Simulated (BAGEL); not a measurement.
# COF2 (carbonyl fluoride) at HF/aug-cc-pVDZ (density fitting with cc-pvqz-jkfit)

Aim: the vertical singlet–triplet gap of COF2 (carbonyl fluoride) at HF/aug-cc-pVDZ (density fitting with cc-pvqz-jkfit), from 2 runs. 

The results are computed with BAGEL 1.2.2.

**Measured values to compare with.**

From NIST CCCBDB, for the gas: dipole moment 0.95 D.

How close the calculation comes is told below.

### Step 1. Starting point

COF2 has 4 atoms, charge 0, and is taken as a singlet. As SMILES, `O=C(F)F`. Geometry: relaxed at PBE0-D4/def2-TZVP.

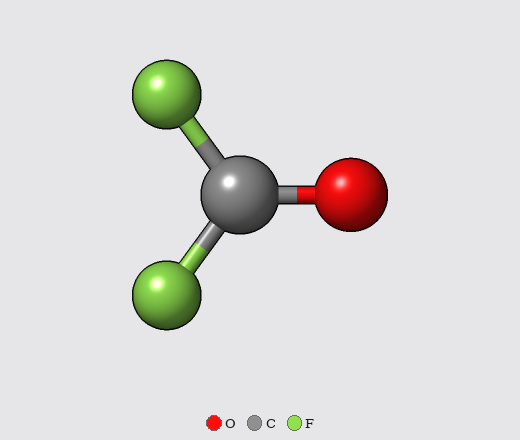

Viewed from a chosen angle; oxygen red, carbon grey, fluorine green.

### Step 2. The energy at HF/aug-cc-pVDZ (density fitting with cc-pvqz-jkfit)

Contents of hf.json:

```json
{ "bagel" : [

{
  "title" : "molecule",
  "basis" : "aug-cc-pvdz.json",
  "df_basis" : "cc-pvqz-jkfit",
  "angstrom" : true,
  "geometry" : [
    { "atom" : "O", "xyz" : [   -1.242660,   -0.157400,    0.153910 ] },
    { "atom" : "C", "xyz" : [   -0.091830,   -0.011630,    0.011370 ] },
    { "atom" : "F", "xyz" : [    0.845490,   -0.826670,    0.424670 ] },
    { "atom" : "F", "xyz" : [    0.488990,    0.995700,   -0.589960 ] }
  ]
},
{
  "title" : "hf"
},
{
  "title" : "print",
  "file" : "orbitals.molden",
  "orbitals" : true
}

]}
```

The basis set aug-cc-pVDZ is read from a file made from the Basis Set Exchange's data (not shown).

Launch:

```sh
$ BAGEL_NUM_THREADS=1 BAGEL hf.json > hf.out
```

The log of the run:

```text
* using 1 threads per process

  ===============================================================
  ===============================================================

  *** Geometry ***

  { "atom" : "O", "xyz" : [     -2.348287,     -0.297443,      0.290848 ] },
  { "atom" : "C", "xyz" : [     -0.173534,     -0.021978,      0.021486 ] },
  { "atom" : "F", "xyz" : [      1.597745,     -1.562180,      0.802510 ] },
  { "atom" : "F", "xyz" : [      0.924057,      1.881600,     -1.114863 ] },

  Number of auxiliary basis functions:      424

  Since a DF basis is specified, we compute 2- and 3-index integrals:
    o Being stored without compression. Storage requirement is 0.029 GB

  Number of basis functions:       92
  Number of electrons      :       32

    * METHOD: MOLECULE                             0.16

  *** RHF ***

  === Nuclear Repulsion ===
   120.1364229408

      * DIIS with orbital gradients will be used.

  === RHF iteration (aug-cc-pvdz.json) ===
      0       -311.38614706          0.01984423           0.05
      1       -311.54816576          0.01583264           0.05
      2       -311.65269692          0.00178245           0.05
      3       -311.65461278          0.00076648           0.05
      4       -311.65502223          0.00022264           0.05
      5       -311.65507862          0.00011462           0.05
      6       -311.65509670          0.00004146           0.05
      7       -311.65509912          0.00000657           0.05
      8       -311.65509915          0.00000236           0.05
      9       -311.65509915          0.00000098           0.05
     10       -311.65509915          0.00000032           0.05
     11       -311.65509915          0.00000010           0.05
     12       -311.65509915          0.00000003           0.05
     13       -311.65509915          0.00000001           0.05
     14       -311.65509915          0.00000000           0.05
    * SCF iteration converged.

    * Permanent dipole moment:
           (   -0.460426,    -0.058328,     0.057033) a.u.

    * METHOD: HF                                   0.87

    * METHOD: PRINT                                0.01

  ===============================================================
```

Run time: 1.2 s. Hardware: 1 thread of Arm Neoverse V2, shared host; peak memory 0.095 GiB.

### Step 3. The triplet

Contents of hf.json:

```json
{ "bagel": [

{
  "title": "molecule",
  "basis": "aug-cc-pvdz.json",
  "df_basis": "cc-pvqz-jkfit",
  "angstrom": "true",
  "geometry": [
    { "atom": "O", "xyz": [   -1.242660,   -0.157400,    0.153910 ] },
    { "atom": "C", "xyz": [   -0.091830,   -0.011630,    0.011370 ] },
    { "atom": "F", "xyz": [    0.845490,   -0.826670,    0.424670 ] },
    { "atom": "F", "xyz": [    0.488990,    0.995700,   -0.589960 ] }
  ]
},
{
  "title": "uhf",
  "charge": 0,
  "nopen": 2
},
{
  "title": "print",
  "file": "orbitals.molden",
  "orbitals": "true"
}

]}
```

The basis set aug-cc-pVDZ is read from a file made from the Basis Set Exchange's data (not shown).

Launch:

```sh
$ BAGEL_NUM_THREADS=1 BAGEL hf.json > hf.out
```

The log of the run:

```text
* using 1 threads per process

  ===============================================================
  ===============================================================

  *** Geometry ***

  { "atom" : "O", "xyz" : [     -2.348287,     -0.297443,      0.290848 ] },
  { "atom" : "C", "xyz" : [     -0.173534,     -0.021978,      0.021486 ] },
  { "atom" : "F", "xyz" : [      1.597745,     -1.562180,      0.802510 ] },
  { "atom" : "F", "xyz" : [      0.924057,      1.881600,     -1.114863 ] },

  Number of auxiliary basis functions:      424

  Since a DF basis is specified, we compute 2- and 3-index integrals:
    o Being stored without compression. Storage requirement is 0.029 GB

  Number of basis functions:       92
  Number of electrons      :       32

    * METHOD: MOLECULE                             0.16

  *** Open-shell HF ***

  === Nuclear Repulsion ===
   120.1364229408

      * DIIS with orbital gradients will be used.

  === UHF iteration (aug-cc-pvdz.json) ===
      0       -311.24559567          0.02770750           0.10
      1       -311.38495210          0.02107832           0.11
      2       -311.42361738          0.01175931           0.11
      3       -311.44440105          0.00140341           0.11
      4       -311.44535962          0.00033679           0.11
      5       -311.44548446          0.00013719           0.11
      6       -311.44552084          0.00003419           0.11
      7       -311.44552863          0.00001673           0.11
      8       -311.44553067          0.00000880           0.11
      9       -311.44553158          0.00000358           0.11
     10       -311.44553165          0.00000127           0.11
     11       -311.44553165          0.00000048           0.11
     12       -311.44553165          0.00000016           0.10
     13       -311.44553165          0.00000007           0.11
     14       -311.44553165          0.00000003           0.10
     15       -311.44553165          0.00000002           0.11
     16       -311.44553165          0.00000001           0.11
    * SCF iteration converged.

    * S^2 (UHF) is 2.0161

    * Permanent dipole moment:
           (    0.370213,     0.046885,    -0.045850) a.u.

    * METHOD: UHF                                  1.92

    * METHOD: PRINT                                0.01

  ===============================================================
```

It took 2.3 s on 1 thread of Arm Neoverse V2, shared host; peak memory 0.096 GiB.

### Step 4. Summary of results

At HF/aug-cc-pVDZ (density fitting with cc-pvqz-jkfit):

| quantity | value |
| --- | --- |
| singlet: total energy | -311.65510 Eh |
| singlet: dipole moment | 1.19 D |
| singlet: HOMO energy | -15.20 eV |
| singlet: LUMO energy | 1.74 eV |
| singlet: HOMO–LUMO gap | 16.94 eV |
| triplet: total energy | -311.44553 Eh |
| triplet: dipole moment | 0.96 D |
| triplet: ⟨S²⟩ | 2.016 |
| vertical energy of the triplet above the singlet | 5.703 eV |

In words: At this shape the triplet lies 5.70 eV (550 kJ/mol) above the singlet. At HF/aug-cc-pVDZ: Experiment gives 0.95 D for the dipole moment (NIST CCCBDB), so the computed value is 0.24 D (25 %) too high.
